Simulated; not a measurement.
```
CELL_PARAMETERS angstrom
3.62841 0.00000 0.00000
-1.81420 3.14229 0.00000
0.00000 0.00000 12.96695
ATOMIC_POSITIONS crystal
In 0.33333 0.66667 0.16667
In 0.00000 0.00000 0.50000
In 0.66667 0.33333 0.83333
Hg 0.00000 0.00000 0.00000
Hg 0.66667 0.33333 0.33333
Hg 0.33333 0.66667 0.66667
```

Space group R-3m; computed without spin polarisation.

All numbers below come from DFT PBEsol, scalar-relativistic, plane waves, PAW.

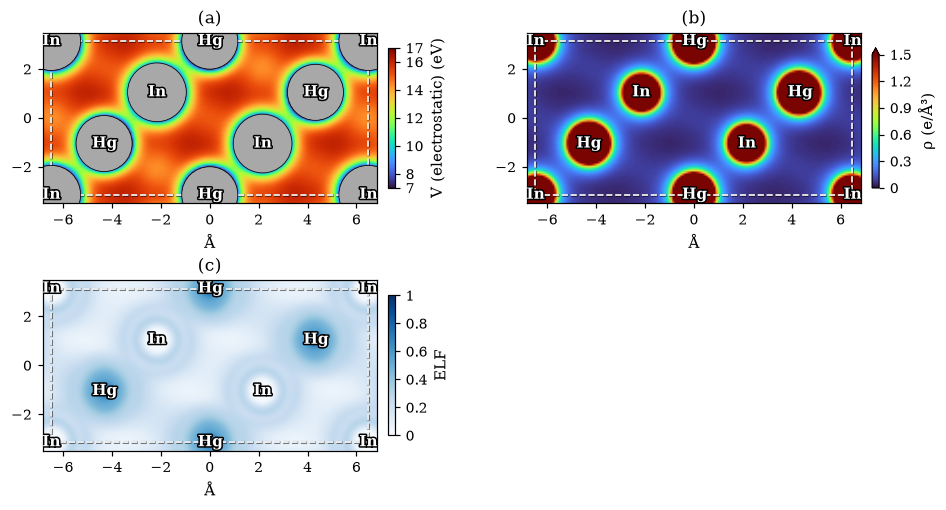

InHg. (a) electrostatic potential (local pseudopotential plus Hartree) felt by an electron; (b) valence electron density; (c) ELF on the (110) plane of the conventional cell. Grey discs cover the atomic cores in the potential map.

The density is the valence pseudo-density of a PAW calculation; it isn't the true density close to the nuclei.

Q: Read the bonding off the picture.

A: The plane passes through In and Hg nuclei. In–Hg (3.01 Å): the density is about 0.22 e/Å³ at the midpoint; the ELF is about 0.25 at the midpoint (no shared electron pair shows on this line). Between the atoms the lowest density in this plane is 0.04 e/Å³. The features right at Hg lie inside the PAW spheres, where the map follows smoothed inner orbitals and isn't to be read closely. Outside the cores the potential energy rises away from the atoms and is highest about 2.2 Å from the nearest atoms; its zero is arbitrary.

Q: Does the calculation make it a metal, or give it a gap?

A: It is gapless in this calculation (a metal or semimetal).

Cost: the PBEsol single point behind this (2 atoms in its input) needed 12 s on one thread of Intel Xeon 6975P-C (Granite Rapids). Launch command: `dft run input.yaml --threads 1 --pin off --max-ram 2048MiB --backend cpu --events-out ev --progress --plain --runs-dir out`. The host was shared, so the time is rough. The program was a development build.
